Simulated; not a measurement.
# V_O in ZnO (P6_3mc), charge +2, part 2 of 2

One charge state (+2) of a vacancy in ZnO (P6_3mc), run in a cell of 72 host atoms with 1 O taken out.

Plane-wave PAW DFT, r2SCAN; relaxation and single points of a defect supercell at fixed charge in a uniform background.

So far: Starting point; Geometry, r2SCAN.

**2. Geometry, r2SCAN (continued)**

Level of this step: plane-wave PAW DFT, r2SCAN; relaxation of all atoms of a defect supercell at fixed charge in a uniform background; PAW set soft_1.

The steps of the relaxation:

| step | energy less that of the first step (eV) | largest force component (eV/Å) |
| --- | --- | --- |
| 1 | 0.0000 | 1.6876 |
| 2 | -1.1957 | 1.1970 |
| 3 | -2.2822 | 0.5409 |
| 4 | -2.3752 | 0.1457 |
| 5 | -2.3807 | 0.1390 |
| 6 | -2.3873 | 0.0087 |
| 7 | -2.3873 | 0.0087 |

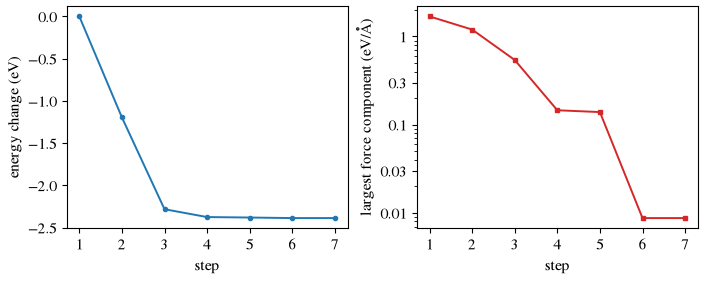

Energy and largest force along the relaxation.

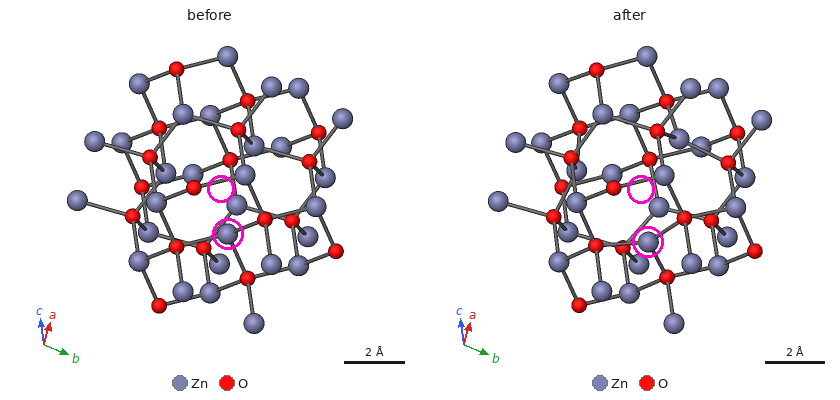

Before and after: the atoms that start within 5 Å of the centre. Zn33, which moves most, is ringed if it is among them. A ring with no atom in it marks the empty centre.

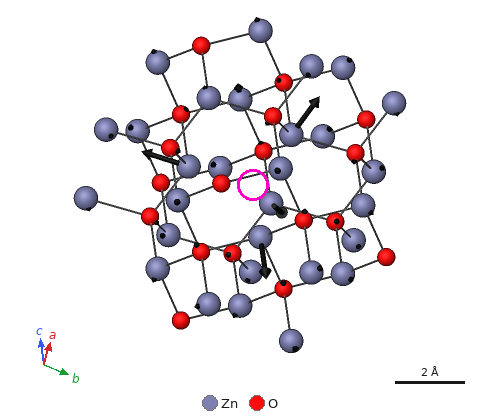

Displacements in the relaxation from the typed sites near the centre, exaggerated, the mean shift taken out; the longest in the cell stands for 0.37 Å. A ring marks the centre wherever it is empty.

The atoms that moved most (Å, from the sites as typed, ahead of the random displacement, the mean shift of all atoms taken out):

| atom | dx | dy | dz | length |
| --- | --- | --- | --- | --- |
| Zn33 | 0.004 | -0.003 | -0.366 | 0.366 |
| Zn37 | -0.272 | 0.157 | 0.125 | 0.338 |
| Zn61 | 0.261 | 0.156 | 0.121 | 0.327 |
| Zn30 | -0.005 | -0.304 | 0.121 | 0.327 |
| O38 | -0.003 | 0.002 | 0.085 | 0.085 |
| Zn36 | 0.004 | -0.002 | 0.082 | 0.082 |
| Zn34 | -0.041 | 0.024 | -0.007 | 0.048 |
| Zn56 | 0.024 | -0.019 | -0.030 | 0.043 |

The largest force component ends at 0.0087 eV/Å, within the tolerance of 0.02 eV/Å. The energy fell by 2.39 eV, counted from the randomly displaced start.

The atoms nearest to the centre after the run:

| atom | distance (Å) |
| --- | --- |
| Zn61 | 2.267 |
| Zn30 | 2.272 |
| Zn37 | 2.276 |
| Zn33 | 2.312 |
| O35 | 3.130 |
| O59 | 3.135 |
| O28 | 3.138 |
| O39 | 3.161 |
| O63 | 3.165 |
| O66 | 3.166 |
| O58 | 3.166 |
| O32 | 3.167 |
| O42 | 3.168 |
| O27 | 3.168 |
| O11 | 3.170 |
| O3 | 3.173 |

**3. Levels and charges at this geometry**

The relaxed structure is kept and the sampling changed to a 2×2×2 shifted mesh. This run also reports how far each state near the gap is spread.

The sampling is now a 2×2×2 shifted mesh.

The input, qp2.point/input.yaml:

```yaml
crystal:
  checkpoint: "../qp2.relax.run"
  host: checkpoint
total_charge: 2
basis:
  ecutwfc: 500
  xc_grid: 2
hamiltonian:
  xc: r2scan
  pseudopotentials: { kind: paw, paw: { folder: soft_1 } }
kpoints:
  mp_grid: { grid: [2, 2, 2], shift: [0.5, 0.5, 0.5] }
scf:
  occupations: { method: fermi_dirac, width: 0.01 }
  max_iter: 60
output:
  forces: true
  eigenvalues: true
  charged_corrections:
    epsilon: [5.3, 5.3, 5.34]
    static_epsilon: [10.07, 10.07, 10.93]
    defect_position: [0.555556, 0.444444, 0.439946]
  eigenstates: { localisation: true }
  populations: true
  band_densities: [{ bands: [v1, v1] }, { bands: [c1, c1] }]
  write_density: true
  write_potential: true
  volumetric_format: npy
checkpoint:
  read: "../qp2.relax.run"
  write: "../qp2.point.run"
  compress: false
  write_wavefunctions: false
  write_every: 100000
```

Launch:

```
dft run input.yaml --threads 4 --pin off --max-ram 15073MiB --backend cpu --events-out ev --progress --plain --runs-dir out
```

Numbers of over 12 decimals in the logs are rounded to 6 here.

What it wrote:

```text
[...]
crystal.checkpoint: the structure is that of <dir>, a `relax` run, at its step 7: its result, under r2scan at a charge of 2 e; 71 atoms read, 0 with a starting moment; crystal.structure_sha256 for this input is
[...]
Crystal: 71 atoms, lattice volume = 812.558 Å³
Basis set: ecut = 500 eV, 20719 PW (Γ), exchange–correlation on 144×144×150 points (8 copies of the dense FFT grid, shifted against one another)
Bands: 391, of which v1, the nominal top of the filled ones, is band 320 counted from 1 (319 counted from 0)
Symmetry: 1 space group operations
[...]
k-points: 4 of 8 (time reversal used)
[...]
SCF iter   8: F=-139663.283541 eV  HF=-139663.283541 eV  |F-HF|=3.64e-9  |Δ(HF+E_count)|=   2.16e-8  Δρ=1.04e-6  dr2=1.31e-8  dr2_τ=1.79e-10  ethr=1.56e-11  ⟨swp⟩=9.0  Hψ=9505  notcnv=0
SCF 1 converged in 8 iterations: F = -139663.283541 eV  dr2 = 1.31e-8
[...]
SCF converged after 8 iterations
Free energy (F): -139663.283541 eV
[...]
Internal energy: -139663.283541 eV  (E = F + TS)
E sigma→0 (E₀):  -139663.283541 eV
Fermi energy:    8.334035 eV
[...]
--- Forces (eV/Å), atoms counted from 1 ---
  atom   1  Zn    -0.01638691     0.00142531     0.00804793
  atom   2  Zn     0.00936285    -0.00894283     0.00550022
  [... 25 atoms left out ...]
  atom  28  O      0.01178522     0.01269740    -0.01554380
  [... 1 atom left out ...]
  atom  30  Zn     0.00274243    -0.00494144     0.00832120
  [... 2 atoms left out ...]
  atom  33  Zn     0.00338837     0.00043464    -0.00494693
  [... 1 atom left out ...]
  atom  35  O     -0.00374787    -0.00032003    -0.00540776
  [... 1 atom left out ...]
  atom  37  Zn     0.00673962    -0.00642239    -0.00559375
  [... 1 atom left out ...]
  atom  39  O      0.00635626    -0.00374645     0.00137522
  [... 19 atoms left out ...]
  atom  59  O     -0.00851083    -0.01521590    -0.01679218
  [... 1 atom left out ...]
  atom  61  Zn     0.00761995    -0.00166964     0.00889313
  [... 1 atom left out ...]
  atom  63  O      0.00824097    -0.00586993    -0.01096384
  [... 2 atoms left out ...]
  atom  66  O     -0.00526216    -0.01015895    -0.00715508
  [... 5 atoms left out ...]
  max |Σ_I F_I| component: 9.44e-3 eV/Å
[...]
F Makov-Payne    = n/a  (the rows are of the electrons' constant alone; dft place-levels tells what screens the charge)
[...]
--- Band table (eV) ---
[...]
[... further k-points left out ...]
--- Löwdin populations: 71 sites ---
  site symbol       q [e]
     0     Zn     10.4936
     1     Zn     10.4982
  [... 25 atoms left out ...]
    27      O      7.3055
  [... 1 atom left out ...]
    29     Zn     10.5593
  [... 2 atoms left out ...]
    32     Zn     10.5536
  [... 1 atom left out ...]
    34      O      7.3058
  [... 1 atom left out ...]
    36     Zn     10.5592
  [... 1 atom left out ...]
    38      O      7.3016
  [... 19 atoms left out ...]
    58      O      7.3055
  [... 1 atom left out ...]
    60     Zn     10.5594
  [... 1 atom left out ...]
    62      O      7.3016
  [... 2 atoms left out ...]
    65      O      7.3028
  [... 5 atoms left out ...]
  spilling = 0.009177 (of n_electrons = 640.000000)
--- Band densities, each state counted as filled ---
  window                                       electrons  max residual (eV)  cut levels
  bands: [v1, v1]                               2.000000             3.5e-9           0
  bands: [c1, c1]                               2.000000             1.6e-4           0
```

Run time: 3.3 min. Hardware: 4 threads of Arm Neoverse V2, shared host; peak memory 7 GiB.

The column dr2 measures how far the density is from self-consistency, as an energy; F and HF (Harris–Foulkes) agree once it is small.

Under r2SCAN at a 2×2×2 shifted mesh the largest force component on this structure is 0.02 eV/Å.

From eigenstates.tsv, first k-point; energies on the run's zero. The participation number counts the atoms that a state is spread over, of 71; bands count from 0.

| spin | band | energy (eV) | occupation | participation | largest share on | share |
| --- | --- | --- | --- | --- | --- | --- |
| both | 314 | 7.049 | 2.00 | 48.6 | O4 | 0.05 |
| both | 315 | 7.108 | 2.00 | 53.2 | O23 | 0.04 |
| both | 316 | 7.127 | 2.00 | 53.8 | O15 | 0.04 |
| both | 317 | 7.142 | 2.00 | 51.1 | O31 | 0.05 |
| both | 318 | 7.272 | 2.00 | 53.3 | O54 | 0.04 |
| both | 319 | 7.377 | 2.00 | 47.8 | O23 | 0.04 |
| both | 320 | 9.511 | 0.00 | 16.9 | Zn37 | 0.12 |
| both | 321 | 10.410 | 0.00 | 55.3 | Zn61 | 0.05 |
| both | 322 | 10.995 | 0.00 | 53.9 | Zn37 | 0.05 |
| both | 323 | 11.099 | 0.00 | 51.8 | Zn33 | 0.05 |
| both | 324 | 11.673 | 0.00 | 56.8 | Zn18 | 0.04 |

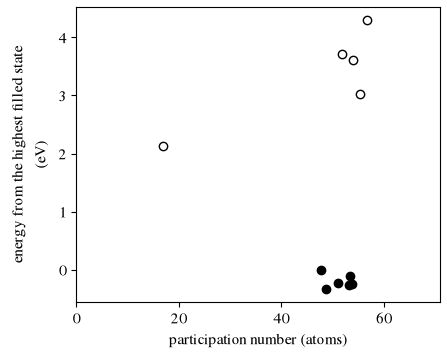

States next to the filling edge at the first k-point: energy against spread. Filled marks are occupied, open marks empty.

Under r2SCAN at the first k-point of a 2×2×2 shifted mesh, the highest filled state is spread over 48 of 71 atoms, and the lowest empty one, 2.13 eV above it, is spread over 17 of 71 atoms.

Valence electrons by atom (Löwdin), nearest atoms first, with the excess over far atoms of the same element, which can also hold differences between inequivalent host sites (the log counts sites from 0):

| atom | distance from the centre (Å) | electrons | excess |
| --- | --- | --- | --- |
| Zn61 | 2.27 | 10.559 | 0.056 |
| Zn30 | 2.27 | 10.559 | 0.056 |
| Zn37 | 2.28 | 10.559 | 0.056 |
| Zn33 | 2.31 | 10.554 | 0.050 |
| O35 | 3.13 | 7.306 | -0.008 |
| O59 | 3.13 | 7.306 | -0.009 |
| O28 | 3.14 | 7.306 | -0.009 |
| O39 | 3.16 | 7.302 | -0.012 |

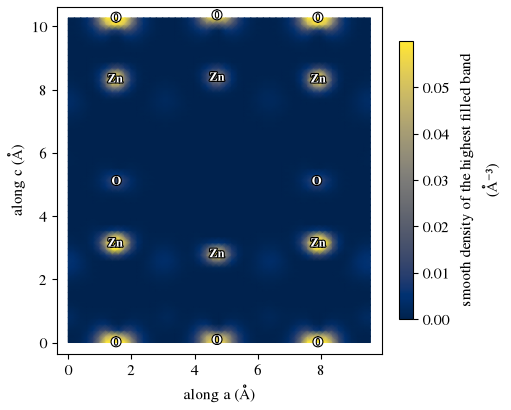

Smooth density of the highest filled band in the ac plane at fractional y = 0.444, through the centre, with atoms of Zn and O within 0.45 Å of it.

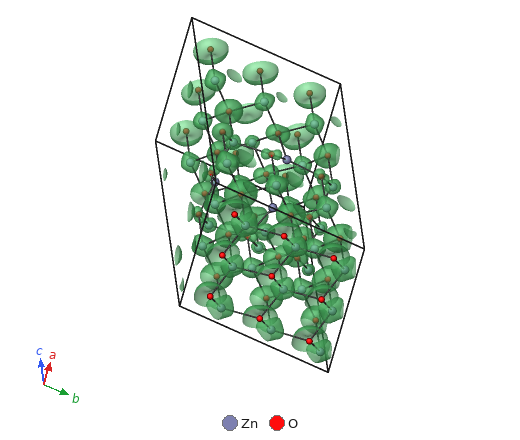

Surface of smooth density of the highest filled band = 0.0089 Å⁻³, which holds about 70 % of the integral of its size.

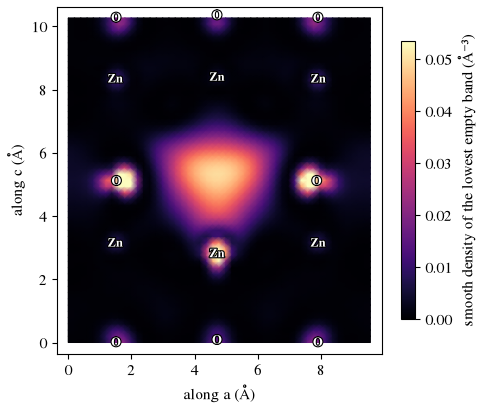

Smooth density of the lowest empty band in the ac plane at fractional y = 0.444, through the centre, with atoms of Zn and O within 0.45 Å of it.

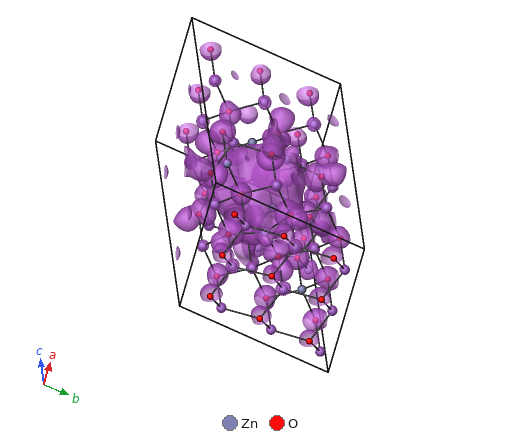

Surface of smooth density of the lowest empty band = 0.0035 Å⁻³, which holds about 70 % of the integral of its size.

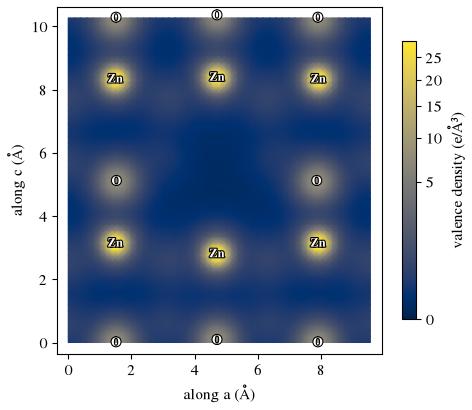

Valence density in the ac plane at fractional y = 0.444, through the centre, with atoms of Zn and O within 0.45 Å of it. It is the smooth field of the valence electrons, not physical close to the nuclei. The colour scale is stretched toward low values.

From the caveats of place-levels on the r2SCAN run of this state at a 2×2×2 shifted mesh, each cut to its opening words:

- charge +2: it parts from the run at its places by a charge that spreads by about 1.8 Å along one vector (1.4 Å or more is wide), by its potential at epsilon [5.3, 5.3, [...]
- charge +2: its alignment with the host at atomic sites is doubtful: the mean over the far sites moves by -0.0731 eV from their farther parts to their nearer, more than [...]

**4. What came out**

| Quantity | Value |
| --- | --- |
| charge | +2 |
| total moment | none, the run has no spin polarisation |
| energy gained in the first finished relaxation of this state as set up | 2.39 eV, from the randomly displaced start |
| largest displacement from the ideal sites | 0.37 Å |
| atoms nearest to the centre | Zn 2.27, Zn 2.27, Zn 2.28, Zn 2.31, O 3.13, O 3.13, O 3.14, O 3.16, O 3.17, O 3.17, O 3.17, O 3.17, O 3.17, O 3.17 Å |
| highest filled state at the first k-point | spread over 48 of 71 atoms |
| lowest empty state at the first k-point | 2.13 eV above it, spread over 17 of 71 atoms |

What this shows: At charge +2 the cell relaxes by 2.39 eV from its start (a figure that depends in part on that start) in its first finished relaxation; after the last one (r2SCAN) atoms stand up to 0.37 Å from the ideal sites; at the first k-point the highest filled state is spread over 48 of 71 atoms and the lowest empty one lies 2.13 eV above it. place-levels (r2SCAN) holds charge +2 at 0 μB, and puts (+2/+1) at 0.39 eV (no change of the lowest state) above the valence top, with a gap of 1.30 eV. The energy fell by 2.387 eV from the randomly displaced start; against the sites as typed, Zn33 ends farthest off, by 0.37 Å, once the mean shift is taken out. Against a neutral run at the same places, place-levels reads the difference in charge as wide (1.78 Å where it is widest against the cell, wide from 1.43 Å); the carrier so read can be that of either run. Keep in mind: r2SCAN makes the gap too small and tends to spread out bound carriers.

[Logs are printed without paths, hosts, clocks, repeated set-up lines and the standing remarks that a program may print on its own settings, such as how far it seeks lower states.]

[Hosts, paths, dates, database ids (printed as entryN), source tags and the programs' standing remarks are cut or masked in the printed files.]

[A defect's name tells the site on which it was built; relaxed atoms can leave that site.]

[For some hosts the program warned that the k-mesh of the response run may be too coarse for force constants and the static dielectric constant; such warnings are not shown here.]
